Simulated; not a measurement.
# LaMg3 (Fm-3m): equation of state with a fit, by script

Wanted for LaMg3 (Fm-3m): an equation of state with a fit.

Program: an electronic-structure code, driven from Python. Level of theory: DFT r2SCAN, plane waves, PAW. These are calculated values, not measurements.

## Step 1: The system

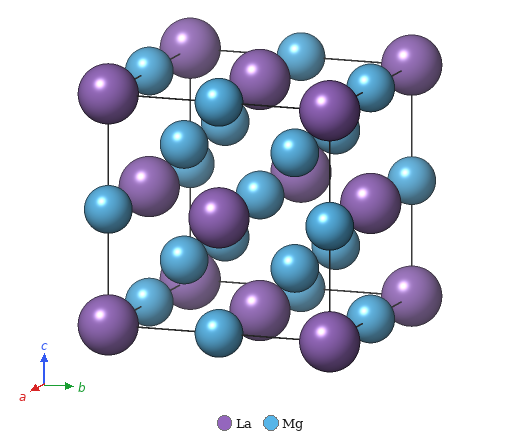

The starting structure, viewed slightly off an axis; lanthanum purple, magnesium blue. The cell is the conventional one. Atoms on cell faces are repeated.

The script holds or builds the structure itself.

## Step 2: The script

eos_lamg3.py reads:

```python
"""Equation of state of LaMg3."""

import dft as az
import numpy as np

vectors0 = np.array([
    [0.0, 3.7465, 3.7465],
    [3.7465, 0.0, 3.7465],
    [3.7465, 3.7465, 0.0],
])
sites = [
    ("La", [0.0, 0.0, 0.0]),
    ("Mg", [0.5, 0.5, 0.5]),
    ("Mg", [0.25, 0.25, 0.25]),
    ("Mg", [0.75, 0.75, 0.75]),
]


def crystal_on(cell):
    crystal = az.Crystal(lattice=az.Lattice.of(cell))
    for symbol, position in sites:
        crystal = crystal.atom(symbol, position)
    return crystal

# scale the volume, keep shape and fractions
volumes, energies = [], []
for scale in np.linspace(0.95, 1.07, 5):
    cell = vectors0 * scale ** (1 / 3)
    job = crystal_on(cell).calculation()
    job = job.functional("r2SCAN")
    job = job.pseudopotentials("paw").basis(37 * az.Ry)
    job = job.occupations("fermi_dirac", width=0.05)
    job = job.kpoints(6, 6, 6)
    r = job.run(threads=1, pin="off").report
    volumes.append(abs(np.linalg.det(cell)) / len(sites))
    energies.append(r["free_energy_ev"] / len(sites))
    print(f"V = {volumes[-1]:8.4f} A^3/atom  F = {energies[-1]:.5f} eV/atom")

# third-order Birch-Murnaghan: a cubic in V^(-2/3)
x = np.array(volumes) ** (-2 / 3)
poly = np.polynomial.Polynomial.fit(x, energies, 3).convert()
roots = poly.deriv().roots()
x0 = min((r.real for r in roots if abs(r.imag) < 1e-9 and poly.deriv(2)(r.real) > 0), key=lambda r: abs(r - x.mean()))
v0 = x0 ** -1.5
b0 = 4 / 9 * poly.deriv(2)(x0) * v0 ** (-7 / 3) * 160.21766
b1 = 4 + 2 / 3 * x0 * poly.deriv(3)(x0) / poly.deriv(2)(x0)
print(f"V0 = {v0:.4f} A^3/atom, B0 = {b0:.1f} GPa, dB/dP = {b1:.2f}")
```

## Step 3: Launch

Command:

```
$ python eos_lamg3.py
```

What it wrote:

```text
V =  24.9788 A^3/atom  F = -3011.12422 eV/atom
V =  25.7676 A^3/atom  F = -3011.13192 eV/atom
V =  26.5564 A^3/atom  F = -3011.13327 eV/atom
V =  27.3452 A^3/atom  F = -3011.12908 eV/atom
V =  28.1340 A^3/atom  F = -3011.12011 eV/atom
V0 = 26.3392 A^3/atom, B0 = 38.9 GPa, dB/dP = 3.71
```

Run time: 12 s. Hardware: 1 thread of Intel Xeon 6975P-C (Granite Rapids), shared host; peak memory 0.74 GiB.

## Step 4: Run by run

The 5 runs, in the order started:

```
run  volume (Å³/atom)  energy from run 3 (meV/atom)  SCF cycles  CPU time (s)
  1            24.979                          9.05           6           2.1
  2            25.768                          1.35           6             2
  3            26.556                          0.00           6             2
  4            27.345                          4.18           6           2.3
  5            28.134                         13.16           7           2.5
```

Energies are free energies F = E - TS of the smeared occupations. 

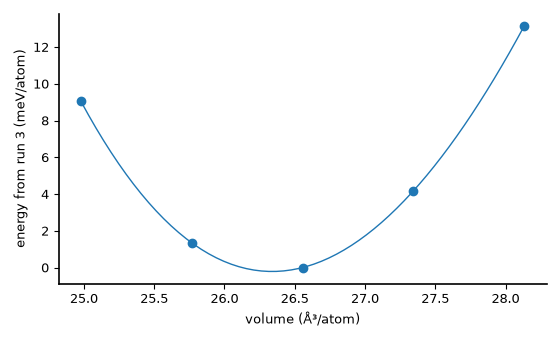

Energy against volume; the line is a third-order Birch-Murnaghan fit.

## Step 5: Outcome

| quantity | value |
| --- | --- |
| runs compared | 5 |
| range of energy | 13.16 meV/atom |
| lowest point, volume (Å³/atom) | 26.556 |
| equilibrium volume (fit) | 26.34 Å³/atom |
| bulk modulus (fit) | 39 GPa |

In words: A third-order Birch-Murnaghan fit through the 5 points has its minimum at 26.34 Å³ an atom, 0.2 % above the typed cell, with a bulk modulus of 39 GPa and dB/dP = 3.7. From that minimum the energy rises by 9.3 meV an atom on the compressed side and 13.4 meV on the expanded side. What to keep in mind:
- The mesh is modest for a metal, so energies can be off by several to tens of meV an atom and pressures by half a GPa or more; differences at equal mesh fare better.
